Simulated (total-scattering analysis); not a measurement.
# Pair function of liquid Pt

600 atoms of liquid Pt at 2200 K were simulated by classical molecular dynamics, EAM universal-3 functions (Foiles, Baskes and Daw, Phys. Rev. B 33, 7983 (1986)). The density is 19.43 g/cm³. All curves are averages over 8.0 ps. How it was made: 600 atoms placed at random at 19.1 g/cm³, melted at 2760 K for 8 ps, cooled at 100 K/ps.

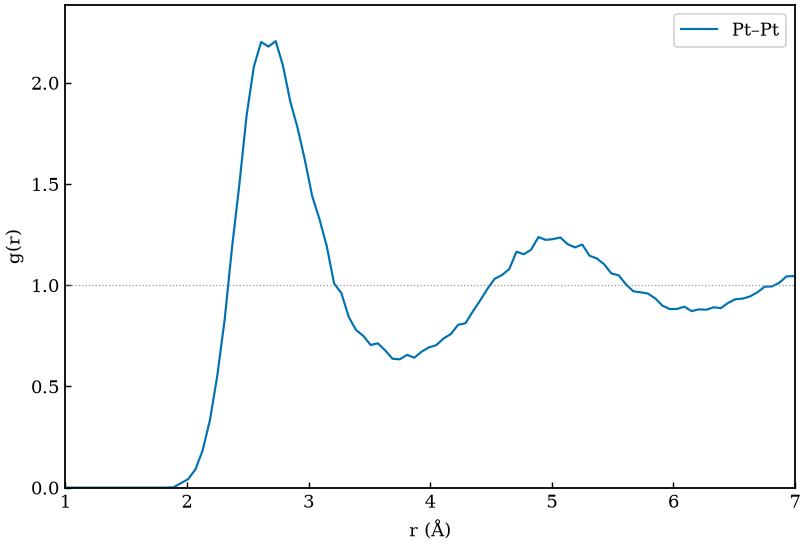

The Pt–Pt curve has its first peak at 2.71 Å and its first minimum at 3.78 Å. Counting up to there gives 13.03 Pt atoms around each Pt. g(r) doesn't fall to zero there (it stays at 0.65), so the count depends somewhat on where the shell is taken to end. At larger r the curves settle towards 1, since the order is only local.

Measured cost: 9.3 s on 1 thread of Arm Neoverse V1, shared host (LAMMPS, dynamics of 14381 steps in all, Pt, 600 atoms).
